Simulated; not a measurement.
# SrB2N4: from a guess to a relaxed structure, part 2 of 4

Where does this trial cell of SrB2N4 go when cell and atoms are let free?

DFT PBE, scalar-relativistic, plane waves, PAW. The steps go on from the part before.

**4. A loose first relaxation**

input.yaml

```yaml
crystal:
  lattice:
    - [-1.84819589, 1.84819589, 5.74527431]
    - [1.84819589, -1.84819589, 5.74527431]
    - [1.84819589, 1.84819589, -5.74527431]
  atoms:
    - { symbol: Sr, position: [0.0, 0.0, 0.0] }
    - { symbol: B, position: [0.35328501, 0.35328501, 0.0] }
    - { symbol: B, position: [0.64671499, 0.64671499, 0.0] }
    - { symbol: "N", position: [0.0, 0.5, 0.5] }
    - { symbol: "N", position: [0.5, 0.0, 0.5] }
    - { symbol: "N", position: [0.16601899, 0.16601899, 0.0] }
    - { symbol: "N", position: [0.83398101, 0.83398101, 0.0] }
basis:
  ecutwfc: 420
kpoints:
  mp_grid: { grid: [6, 6, 6] }
hamiltonian:
  xc: pbe
scf:
  occupations: { method: gaussian, width: 0.1 }
  lower_state_search: "off"
output:
  forces: true
  stress: true
  eigenvalues: true
relax:
  adjacent_minimum: "off"
  f_tol: 0.04
  max_steps: 70
  cell: { stress_tol: 0.4 }
```

On the command line:

```
$ dft run input.yaml --threads 1 --pin off --max-ram 2560MiB --backend cpu --events-out ev --progress --plain --runs-dir out
```

Log:

```text
Warning: RAYON_NUM_THREADS=1 ignored (pool sized by the plan → 1); use --threads N
basis.fft_grid_basis auto: the FFT boxes are laid along the combinations [[1, 0, 1], [0, 1, 1], [0, 0, 1]] of the cell's own vectors, 3.696, 3.696 and 6.312 Å long. The dense box has 25×25×45 points. Along the cell's own vectors, as sized, it would have 45×45×45, 3.24 times as many. Of the 16 symmetry operations that the crystal satisfies within crystal.symmetry.tolerance (time reversal apart; of a slab, those that keep its plane) the dense box along the cell's own vectors carries 16, and the one as laid loses 12 of those. basis.fft_grid_basis: typed keeps the cell's own vectors: state it where this run's energies or levels are differenced outside the engine with another run's, or held beside a run that keeps those vectors.
Engine: dft, x86_64-unknown-linux-gnu
Pseudopotentials: kind: paw
Pseudopotential: Sr, paw, valence charge 10, recommended cutoff 420 eV (normal), Sr.paw
Pseudopotential: B, paw, valence charge 3, recommended cutoff 420 eV (normal), B.paw
Pseudopotential: N, paw, valence charge 5, recommended cutoff 420 eV (normal), N.paw
Functional definition: PBE
  parameter kappa = 0.804
  parameter beta = 0.06672455060314922
  exchange = pbe_x(kappa = kappa, mu = beta*pi^2/3)
  correlation = pbe_c(beta = beta)
Crystal: 7 atoms, lattice volume = 78.499 Å³
Basis set: ecut = 420 eV, 1559 PW (Γ), FFT grids on a1+a3, a2+a3, a3, exchange–correlation on 50×50×90 points (8 copies of the dense FFT grid, shifted against one another)
Bands: 25, of which v1, the nominal top of the filled ones, is band 18 counted from 1 (17 counted from 0)
Symmetry: 16 space group operations
Space group: I4/mmm (ITA 139), of the structure as read, at distance tolerance 4.3e-5 Å
k-points: 30 of 216
Non-local potential: Sr, projectors of the file, l = 0: 3, l = 1: 2, l = 2: 2
Non-local potential: B, projectors of the file, l = 0: 2, l = 1: 2, l = 2: 1
Non-local potential: N, projectors of the file, l = 0: 2, l = 1: 2, l = 2: 1
PAW form: soft (Blöchl's): semilocal exchange-correlation on the pseudo side does not see the compensation charge
PAW one-centre angular grid: Sr, 110 points (default); XC on 64 Gauss nodes
PAW one-centre angular grid: B, 110 points (default); XC on 64 Gauss nodes
PAW one-centre angular grid: N, 110 points (default); XC on 64 Gauss nodes
Initial density: superposition of atomic densities (neutral atoms: chi_scale 0, normalization atom), corrected by the library's trained network
Initial wavefunctions: pseudopotential atomic-orbital guess
Functional: x = pbe(κ = 0.804, μ = 0.2195149727645171), c = pbe(β = 0.06672455060314922)
SCF iter   1: F=—  HF=-5363.724917 eV  |F-HF|=—  |Δ(HF+E_count)|=         —  Δρ=3.44e-2  dr2=1.81e0  ethr=1.77e-3  ⟨swp⟩=8.2  Hψ=4574  notcnv=0  defer=3
preconditioner: auto → Kerker (q_TF=auto, 2.396 Å⁻¹)  [metal: Δε(μ)=0.022 eV  Ē_g=9.614 eV  σ=0.100 eV  W_gap=0.12  n_scr=20 (ndim 8)  ℏωp=24.4 eV  f_vac=0.003  D(μ)=4.85/eV (n_scr^D=50)]
SCF iter   2: F=—  HF=-5363.540610 eV  |F-HF|=—  |Δ(HF+E_count)|=   1.84e-1  Δρ=1.70e-2  dr2=6.05e-1  ethr=1.77e-3  ⟨swp⟩=1.5  Hψ=1008  notcnv=0  defer=5
SCF iter   3: F=—  HF=-5363.450969 eV  |F-HF|=—  |Δ(HF+E_count)|=   8.96e-2  Δρ=5.38e-3  dr2=1.78e-2  ethr=1.68e-3  ⟨swp⟩=2.5  Hψ=1086  notcnv=0  defer=5
SCF iter   4: F=—  HF=-5363.448722 eV  |F-HF|=—  |Δ(HF+E_count)|=   2.25e-3  Δρ=2.06e-3  dr2=9.32e-3  ethr=4.95e-5  ⟨swp⟩=2.1  Hψ=1230  notcnv=0  defer=40
SCF iter   5: F=—  HF=-5363.448056 eV  |F-HF|=—  |Δ(HF+E_count)|=   6.66e-4  Δρ=4.97e-4  dr2=3.61e-4  ethr=2.59e-5  ⟨swp⟩=1.1  Hψ=738  notcnv=0  defer=40
SCF iter   6: F=—  HF=-5363.448228 eV  |F-HF|=—  |Δ(HF+E_count)|=   1.72e-4  Δρ=1.84e-4  dr2=3.10e-5  ethr=1.00e-6  ⟨swp⟩=2.1  Hψ=1012  notcnv=0  defer=40
SCF iter   7: F=—  HF=-5363.448306 eV  |F-HF|=—  |Δ(HF+E_count)|=   7.82e-5  Δρ=4.41e-5  dr2=1.93e-6  ethr=8.60e-8  ⟨swp⟩=2.0  Hψ=1004  notcnv=0  defer=43
SCF iter   8: F=—  HF=-5363.448308 eV  |F-HF|=—  |Δ(HF+E_count)|=   1.86e-6  Δρ=2.43e-5  dr2=5.67e-7  ethr=5.37e-9  ⟨swp⟩=2.0  Hψ=1048  notcnv=0  defer=43
SCF iter   9: F=-5363.448308 eV  HF=-5363.448308 eV  |F-HF|=2.54e-8  |Δ(HF+E_count)|=   6.57e-8  Δρ=6.33e-6  dr2=4.32e-8  ethr=2.78e-10  ⟨swp⟩=9.1  Hψ=3724  notcnv=0
SCF 1 converged in 9 iterations: F = -5363.448308 eV  dr2 = 4.32e-8
relax step   1: F+E_penalty+E_count = -5363.44830801 eV  Δ(F+E_penalty+E_count) = +0.000e0 eV  max|allowed force component| = 7.406e0 eV/Å  Δτ_max = 0.0000 Å  P = +27.258 GPa  Ω = 78.499 Å³  (9 SCF iters, dr2 threshold 1.00e-7 eV, accepted)
[... from here on, the SCF cycles and remarks between the steps are left out ...]
relax step   2: F+E_penalty+E_count = -5367.72801419 eV  Δ(F+E_penalty+E_count) = -4.280e0 eV  max|allowed force component| = 9.226e0 eV/Å  Δτ_max = 0.1925 Å  P = +15.037 GPa  Ω = 81.768 Å³  energy of the carried Pulay correction = -9.720e-3 eV  (8 SCF iters, dr2 threshold 7.00e-7 eV, accepted)
relax step   3: F+E_penalty+E_count = -5372.01879636 eV  Δ(F+E_penalty+E_count) = -4.291e0 eV  max|allowed force component| = 9.305e0 eV/Å  Δτ_max = 0.1948 Å  P = +6.224 GPa  Ω = 84.207 Å³  energy of the carried Pulay correction = -1.672e-2 eV  (8 SCF iters, dr2 threshold 7.00e-7 eV, accepted)
relax step   4: F+E_penalty+E_count = -5375.39563929 eV  Δ(F+E_penalty+E_count) = -3.377e0 eV  max|allowed force component| = 6.882e0 eV/Å  Δτ_max = 0.1952 Å  P = +1.036 GPa  Ω = 86.798 Å³  energy of the carried Pulay correction = -2.393e-2 eV  (8 SCF iters, dr2 threshold 7.00e-7 eV, accepted)
relax step   5: F+E_penalty+E_count = -5376.35237960 eV  Δ(F+E_penalty+E_count) = -9.567e-1 eV  max|allowed force component| = 8.767e0 eV/Å  Δτ_max = 0.1949 Å  P = +18.349 GPa  Ω = 86.561 Å³  energy of the carried Pulay correction = -2.328e-2 eV  (8 SCF iters, dr2 threshold 7.00e-7 eV, accepted)
relax step   6: F+E_penalty+E_count = -5377.75836995 eV  Δ(F+E_penalty+E_count) = -1.406e0 eV  max|allowed force component| = 2.526e0 eV/Å  Δτ_max = 0.1940 Å  P = +3.162 GPa  Ω = 86.509 Å³  energy of the carried Pulay correction = -2.314e-2 eV  (8 SCF iters, dr2 threshold 7.00e-7 eV, accepted)
relax step   7: F+E_penalty+E_count = -5378.88615479 eV  Δ(F+E_penalty+E_count) = -1.128e0 eV  max|allowed force component| = 1.612e0 eV/Å  Δτ_max = 0.1950 Å  P = +3.025 GPa  Ω = 85.073 Å³  energy of the carried Pulay correction = -1.916e-2 eV  (7 SCF iters, dr2 threshold 7.00e-7 eV, accepted)
relax step   8: F+E_penalty+E_count = -5379.92542264 eV  Δ(F+E_penalty+E_count) = -1.039e0 eV  max|allowed force component| = 1.518e0 eV/Å  Δτ_max = 0.1938 Å  P = +4.576 GPa  Ω = 84.210 Å³  energy of the carried Pulay correction = -1.673e-2 eV  (8 SCF iters, dr2 threshold 7.00e-7 eV, accepted)
relax step   9: F+E_penalty+E_count = -5380.20077059 eV  Δ(F+E_penalty+E_count) = -2.753e-1 eV  max|allowed force component| = 3.407e0 eV/Å  Δτ_max = 0.1950 Å  P = +10.562 GPa  Ω = 84.923 Å³  energy of the carried Pulay correction = -1.874e-2 eV  (9 SCF iters, dr2 threshold 7.00e-7 eV, accepted)
relax step  10: F+E_penalty+E_count = -5380.48977274 eV  Δ(F+E_penalty+E_count) = -2.890e-1 eV  max|allowed force component| = 8.956e-1 eV/Å  Δτ_max = 0.0574 Å  P = -1.103 GPa  Ω = 93.474 Å³  energy of the carried Pulay correction = -4.152e-2 eV  (9 SCF iters, dr2 threshold 7.00e-7 eV, accepted)
relax step  11: F+E_penalty+E_count = -5380.58537313 eV  Δ(F+E_penalty+E_count) = -9.560e-2 eV  max|allowed force component| = 3.870e-1 eV/Å  Δτ_max = 0.0117 Å  P = -0.222 GPa  Ω = 93.964 Å³  energy of the carried Pulay correction = -4.275e-2 eV  (8 SCF iters, dr2 threshold 7.00e-7 eV, accepted)
relax step  12: F+E_penalty+E_count = -5380.58960397 eV  Δ(F+E_penalty+E_count) = -4.231e-3 eV  max|allowed force component| = 5.028e-1 eV/Å  Δτ_max = 0.0354 Å  P = -0.479 GPa  Ω = 95.859 Å³  energy of the carried Pulay correction = -4.748e-2 eV  (9 SCF iters, dr2 threshold 7.00e-7 eV, accepted)
relax step  13: F+E_penalty+E_count = -5380.59707740 eV  Δ(F+E_penalty+E_count) = -7.473e-3 eV  max|allowed force component| = 8.971e-2 eV/Å  Δτ_max = 0.0135 Å  P = +0.168 GPa  Ω = 94.989 Å³  energy of the carried Pulay correction = -4.532e-2 eV  (7 SCF iters, dr2 threshold 7.00e-7 eV, accepted)
relax step  14: F+E_penalty+E_count = -5380.59712180 eV  Δ(F+E_penalty+E_count) = -4.441e-5 eV  max|allowed force component| = 1.471e-2 eV/Å  Δτ_max = 0.0031 Å  P = -0.030 GPa  Ω = 95.035 Å³  energy of the carried Pulay correction = -4.543e-2 eV  (7 SCF iters, dr2 threshold 5.03e-7 eV, accepted)
relax step  15: F+E_penalty+E_count = -5381.12306631 eV  Δ(F+E_penalty+E_count) = -5.259e-1 eV  max|allowed force component| = 5.891e-2 eV/Å  Δτ_max = 0.0000 Å  P = +4.795 GPa  Ω = 95.035 Å³  stress off target by 6.99e0 GPa  SCF on the basis re-selected at this cell (its energy is not comparable with the rows above)  (9 SCF iters)
relax step  16: F+E_penalty+E_count = -5381.30475772 eV  Δ(F+E_penalty+E_count) = -1.817e-1 eV  max|allowed force component| = 1.423e-1 eV/Å  Δτ_max = 0.0093 Å  P = +2.711 GPa  Ω = 101.001 Å³  energy of the carried Pulay correction = -1.862e-2 eV  (9 SCF iters, dr2 threshold 7.00e-7 eV, accepted)
relax step  17: F+E_penalty+E_count = -5381.33517696 eV  Δ(F+E_penalty+E_count) = -3.042e-2 eV  max|allowed force component| = 4.738e-2 eV/Å  Δτ_max = 0.0239 Å  P = -0.198 GPa  Ω = 108.163 Å³  energy of the carried Pulay correction = -5.404e-2 eV  (9 SCF iters, dr2 threshold 7.00e-7 eV, accepted)
relax step  18: F+E_penalty+E_count = -5381.33865094 eV  Δ(F+E_penalty+E_count) = -3.474e-3 eV  max|allowed force component| = 4.514e-2 eV/Å  Δτ_max = 0.0134 Å  P = +0.195 GPa  Ω = 107.776 Å³  energy of the carried Pulay correction = -5.178e-2 eV  (8 SCF iters, dr2 threshold 7.00e-7 eV, accepted)
relax step  19: F+E_penalty+E_count = -5381.33839067 eV  Δ(F+E_penalty+E_count) = +2.603e-4 eV  max|allowed force component| = 6.026e-3 eV/Å  Δτ_max = 0.0027 Å  P = -0.009 GPa  Ω = 107.900 Å³  energy of the carried Pulay correction = -5.251e-2 eV  (7 SCF iters, dr2 threshold 7.00e-7 eV, accepted)
relax step  20: F+E_penalty+E_count = -5381.40225015 eV  Δ(F+E_penalty+E_count) = -6.386e-2 eV  max|allowed force component| = 1.058e-2 eV/Å  Δτ_max = 0.0000 Å  P = +0.223 GPa  Ω = 107.900 Å³  stress off target by 4.32e-1 GPa  SCF on the basis re-selected at this cell (its energy is not comparable with the rows above)  (7 SCF iters)
relax step  21: F+E_penalty+E_count = -5381.40199436 eV  Δ(F+E_penalty+E_count) = +2.558e-4 eV  max|allowed force component| = 4.069e-3 eV/Å  Δτ_max = 0.0011 Å  P = +0.050 GPa  Ω = 108.698 Å³  energy of the carried Pulay correction = -1.766e-3 eV  (7 SCF iters, dr2 threshold 4.66e-7 eV, accepted)
relax step  22: F+E_penalty+E_count = -5381.40367515 eV  Δ(F+E_penalty+E_count) = -1.681e-3 eV  max|allowed force component| = 3.842e-3 eV/Å  Δτ_max = 0.0000 Å  P = +0.051 GPa  Ω = 108.698 Å³  stress off target by 6.91e-2 GPa  SCF on the basis re-selected at this cell (its energy is not comparable with the rows above)  (5 SCF iters)
basis re-selected at this cell: Δ(F+E_penalty+E_count) = -1.681e-3 eV, ΔP = +0.001 GPa vs the last step (what re-selecting the basis moved, of the pressure what is left beyond the Pulay correction that the steps carried, after the strain that the cell walked since its last selection, with what the two solves' SCF thresholds leave and, on support functions, any second-order correction that the steps lacked; it is no measure of the basis error at this ecutwfc). This SCF's stress stands 6.91e-2 GPa from its target on what of the cell is left free (relax.cell.stress_tol is 4.00e-1 GPa) and its largest allowed force component is 3.84e-3 eV/Å (relax.f_tol is 4.00e-2 eV/Å): within both
SCF converged after 5 iterations
Free energy (F): -5381.403675 eV
Harris-Foulkes:  -5381.403675 eV  (|F-HF|=1.92e-9)
Internal energy: -5381.344530 eV  (E = F + TS)
E sigma→0 (E₀):  -5381.374102 eV
Entropy (-TS):   -0.059146 eV (-8.449 meV/atom)
Fermi energy:    2.662143 eV
--- Per-component energies (eV) ---
  E_band       = -198.434081
  E_kinetic    = 832.030546
  E_local      = -1793.079678  (includes V_loc(G=0)·N_el)
  E_nonlocal   = 417.502110
  E_hartree    = 494.651129
  E_xc         = -465.165205
  E_vxc        = -526.052242  (∫ρ·V_xc dr)
  E_paw        = -3357.275014  (= ΣΔE_a)
  E_vpaw       = -118.137730  (= ΣTr[D̂ρ^β])
  E_aug_tail   = 0.000339  (compensation charges beyond the density's cutoff)
  E_ewald      = -1510.008757
  E_smearing   = -0.059146  (= −TS)
  E_closure    = -0.000000  (closes the sum)
  Σ components = -5381.403675   (vs F -5381.403675, Δ=0.00e0)
--- Forces (eV/Å), atoms counted from 1 ---
  atom   1  Sr    -0.00000000     0.00000000     0.00000000
  atom   2  B      0.00000000     0.00000000    -0.00262143
  atom   3  B      0.00000000     0.00000000     0.00262143
  atom   4  N      0.00000000     0.00000000     0.00000000
  atom   5  N      0.00000000     0.00000000     0.00000000
  atom   6  N     -0.00000000    -0.00000000    -0.00384211
  atom   7  N      0.00000000     0.00000000     0.00384211
  max |Σ_I F_I| component: 1.73e-18 eV/Å
--- Stress (GPa, compression-positive) ---
        0.069061       0.000000       0.000000
        0.000000       0.069061       0.000000
        0.000000       0.000000       0.016112
  P = ⅓ Tr σ = 0.0514 GPa (0.514 kbar)
--- Band table (eV; the first three rows and the last of 30) ---
  k-point 0: bands = ["-29.1092", "-11.5453", "-11.5263", "-11.5263", "-11.4617", "-10.7790", "-9.6518", "-9.3755", "-2.8217", "-0.5012", "-0.5012", "-0.1560", "-0.0629", "1.0632", "1.0632", "2.3556", "2.4362", "3.0080", "3.0080", "3.1285", "3.1285", "8.8502", "8.8502", "9.0870", "10.0346"]
  k-point 1: bands = ["-29.1070", "-11.9595", "-11.7981", "-11.4945", "-11.2828", "-10.7649", "-9.2353", "-8.9840", "-3.4080", "-0.1707", "-0.1458", "-0.0797", "0.0089", "0.7064", "1.2931", "2.3710", "2.5343", "2.6053", "2.6519", "2.9011", "3.0046", "8.3567", "8.3770", "9.9302", "10.4739"]
  k-point 2: bands = ["-29.1025", "-12.2637", "-12.1923", "-11.5618", "-11.2358", "-10.7326", "-8.4391", "-8.3297", "-4.2176", "-0.0797", "-0.0556", "0.2306", "0.5277", "0.6920", "1.4147", "1.5188", "1.7305", "2.5570", "2.7705", "2.9234", "2.9930", "7.3482", "7.3503", "10.3099", "10.7655"]
  k-point 29: bands = ["-29.1089", "-11.7806", "-11.5297", "-11.5297", "-11.2892", "-10.6744", "-9.6832", "-9.3832", "-2.8180", "-0.7555", "-0.7555", "-0.0085", "0.0181", "1.9587", "1.9837", "1.9837", "2.4977", "2.5600", "2.5600", "3.1216", "3.1216", "8.8474", "8.8474", "8.9290", "8.9290"]
--- Relaxed structure (19 steps of the walk, 19 accepted, 3 SCFs on fresh bases) ---
  F+E_penalty+E_count = -5381.40367515 eV   max|allowed force component| = 3.842e-3 eV/Å   (the final SCF, on the basis selected at the relaxed cell)
  cell:  # Å, volume = 108.6980 Å³
    - [-2.384667689530544, 2.384667689530544, 4.7786555982874885]
    - [2.384667689530544, -2.384667689530544, 4.7786555982874885]
    - [2.384667689530544, 2.384667689530544, -4.7786555982874885]
  atoms:
    - { symbol: Sr, position: [1.1268801941651571e-18, 1.1268801941651585e-18, 1.3006335023482776e-33] }
    - { symbol: B, position: [0.4150312137744739, 0.4150312137744739, 6.062552889063796e-34] }
    - { symbol: B, position: [0.5849687862255261, 0.5849687862255261, 1.7671316271168894e-33] }
    - { symbol: N, position: [1.1268801941651529e-18, 0.49999999999999994, 0.49999999999999994] }
    - { symbol: N, position: [0.49999999999999994, 1.126880194165153e-18, 0.49999999999999994] }
    - { symbol: N, position: [0.2777414701063802, 0.2777414701063802, -6.724808101703859e-34] }
    - { symbol: N, position: [0.7222585298936196, 0.7222585298936196, -9.872278878682408e-34] }
```

Run time: 49 s. Hardware: 1 thread of INTEL XEON PLATINUM 8581C at 2.30GHz (Emerald Rapids), shared host; peak memory 0.47 GiB.

The steps of the relaxation:

| step | E - E(step 1) (eV/cell) | largest force component (eV/Å) | pressure (GPa) | volume (Å³) |
| --- | --- | --- | --- | --- |
| 1 | 0.0000 | 7.4060 | 27.26 | 78.50 |
| 2 | -4.2797 | 9.2265 | 15.04 | 81.77 |
| 3 | -8.5705 | 9.3047 | 6.22 | 84.21 |
| 4 | -11.9473 | 6.8823 | 1.04 | 86.80 |
| 5 | -12.9041 | 8.7668 | 18.35 | 86.56 |
| 6 | -14.3101 | 2.5260 | 3.16 | 86.51 |
| 7 | -15.4378 | 1.6117 | 3.02 | 85.07 |
| 8 | -16.4771 | 1.5183 | 4.58 | 84.21 |
| 9 | -16.7525 | 3.4073 | 10.56 | 84.92 |
| 10 | -17.0415 | 0.8956 | -1.10 | 93.47 |
| 11 | -17.1371 | 0.3870 | -0.22 | 93.96 |
| 12 | -17.1413 | 0.5028 | -0.48 | 95.86 |
| 13 | -17.1488 | 0.0897 | 0.17 | 94.99 |
| 14 | -17.1488 | 0.0147 | -0.03 | 95.03 |
| 15 | -17.6748 | 0.0589 | 4.79 | 95.03 |
| 16 | -17.8565 | 0.1423 | 2.71 | 101.00 |
| 17 | -17.8869 | 0.0474 | -0.20 | 108.16 |
| 18 | -17.8903 | 0.0451 | 0.19 | 107.78 |
| 19 | -17.8901 | 0.0060 | -0.01 | 107.90 |
| 20 | -17.9539 | 0.0106 | 0.22 | 107.90 |
| 21 | -17.9537 | 0.0041 | 0.05 | 108.70 |
| 22 | -17.9554 | 0.0038 | 0.05 | 108.70 |

Step 1 is the start. Steps 15, 20, 22 each repeat the geometry before them on a plane-wave basis chosen anew, so the energy can jump there without any move.

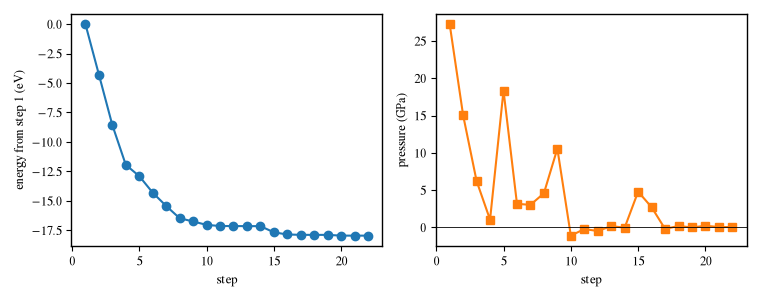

Energy and pressure along the relaxation.

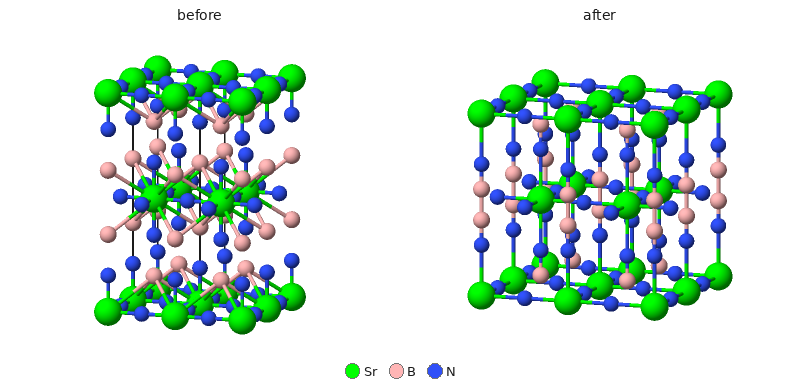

Before and after, at one scale.

Lengths and angles in the start's conventional setting:

|  | before | after | change |
| --- | --- | --- | --- |
| a (Å) | 3.696 | 4.769 | +29.0 % |
| b (Å) | 3.696 | 4.769 | +29.0 % |
| c (Å) | 11.491 | 9.557 | -16.8 % |
| volume (Å³/atom) | 11.21 | 15.53 | +38.5 % |
| shortest distance (Å) | 1.848 | 1.312 | -29.0 % |
| space group (0.01 Å) | I4/mmm | I4/mmm | same |

The run keeps the 16 symmetry operations of the start, so it could not have lowered the symmetry.

**5. Spin check on a coarse mesh**

input.yaml

```yaml
crystal:
  lattice:
    - [-2.3846676895, 2.3846676895, 4.7786555983]
    - [2.3846676895, -2.3846676895, 4.7786555983]
    - [2.3846676895, 2.3846676895, -4.7786555983]
  atoms:
    - { symbol: Sr, position: [0.0, 0.0, 0.0] }
    - { symbol: B, position: [0.4150312138, 0.4150312138, 0.0] }
    - { symbol: B, position: [0.5849687862, 0.5849687862, 0.0] }
    - { symbol: "N", position: [0.0, 0.5, 0.5], spin: 1.0 }
    - { symbol: "N", position: [0.5, 0.0, 0.5], spin: 1.0 }
    - { symbol: "N", position: [0.2777414701, 0.2777414701, 0.0], spin: 1.0 }
    - { symbol: "N", position: [0.7222585299, 0.7222585299, 0.0], spin: 1.0 }
basis:
  ecutwfc: 420
kpoints:
  mp_grid: { grid: [6, 6, 6] }
hamiltonian:
  xc: pbe
scf:
  occupations: { method: gaussian, width: 0.1 }
  lower_state_search: "off"
output:
  forces: true
  stress: true
  eigenvalues: true
  populations: true
magnetization:
  spin_polarized: true
```

On the command line:

```
$ dft run input.yaml --threads 1 --pin off --max-ram 2560MiB --backend cpu --events-out ev --progress --plain --runs-dir out
```

Log, shortened:

```text
[...]
SCF converged after 23 iterations
Magnetization: 5.9844 μB (20.9922 up, 15.0078 down)
Absolute magnetization: 6.1337 μB (∫|ρ↑−ρ↓|, with the PAW one-centre terms)
Spin contamination: 0.0601 ħ² per cell (⟨S²⟩ above its minimum at these occupations)
[...]
Free energy (F): -5382.470733 eV
[...]
E sigma→0 (E₀):  -5382.460637 eV
Entropy (-TS):   -0.020192 eV (-2.885 meV/atom)
Fermi energy:    2.622398 eV
[...]
  P = ⅓ Tr σ = 4.6176 GPa (46.176 kbar)
--- Band table (eV; the first three rows and the last of 60) ---
[... band rows left out ...]
[...]
--- Löwdin populations: 7 sites ---
  site symbol       q [e]    m [muB]
     0     Sr      8.2263     0.0457
     1      B      2.9619    -0.0765
     2      B      2.9619    -0.0765
     3      N      5.4140     2.1289
     4      N      5.4140     2.1289
     5      N      5.3589     0.9057
     6      N      5.3589     0.9057
  spilling = 0.008451 (of n_electrons = 36.000000)
```

Run time: 11 s. Hardware: 1 thread of INTEL XEON PLATINUM 8581C at 2.30GHz (Emerald Rapids), shared host; peak memory 0.51 GiB.

By site:

| atom | moment in the atom's sphere (μB) | Löwdin electrons |
| --- | --- | --- |
| Sr1 | 0.09 | 8.23 |
| B2 | 0.01 | 2.96 |
| B3 | 0.01 | 2.96 |
| N4 | 1.80 | 5.41 |
| N5 | 1.80 | 5.41 |
| N6 | 0.39 | 5.36 |
| N7 | 0.39 | 5.36 |

The Löwdin counts miss 0.30 of the 36 electrons, which the atomic orbitals do not span, so they are no charges.

The same cell is solved with trial moments on N. The largest site moment that stays is 1.80 μB and the cell's total 5.98 μB. The workflow keeps spin only above 0.25 μB on a site, so spin is kept from here on.

(Part 2 of 4 ends here.)
